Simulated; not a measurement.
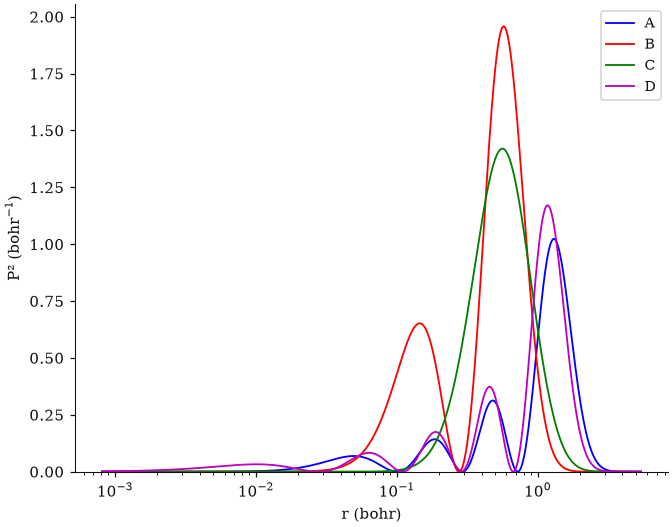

The samarium ion Sm⁶⁺ in the configuration [Xe] 4f1 5d1 (4f5/2: 1, 5d3/2: 1). All numbers are computed, not measured: Dirac Kohn-Sham, PBE, spin-unpolarised, spherical densities, finite nucleus (the in-house radial solver).

```
Z 62
configuration [Xe] 4f1 4f0 5d1 5d0
relativity Dirac
functional pbe,pbe
spin unpolarised
j_filling energy
nucleus finite rms 5.0819 fm
c 137.035999084
```

The plot shows the radial probability densities P² (large components) of 4d3/2, 5p3/2, 5s and 4f5/2.

Which curve belongs to which orbital?

A is 5p3/2; B is 4d3/2; C is 4f5/2; D is 5s. 4d3/2: outer maximum at 0.574 bohr, ⟨r⟩ = 0.640 bohr, 1 node, eigenvalue −241.7 eV; 4f5/2: outer maximum at 0.562 bohr, ⟨r⟩ = 0.736 bohr, 0 nodes, eigenvalue −106.9 eV; 5s: outer maximum at 1.18 bohr, ⟨r⟩ = 1.26 bohr, 4 nodes, eigenvalue −126.8 eV; 5p3/2: outer maximum at 1.30 bohr, ⟨r⟩ = 1.41 bohr, 3 nodes, eigenvalue −100 eV.

Cost: the run behind this took 0.2 s of wall time on one thread (processor not recorded).
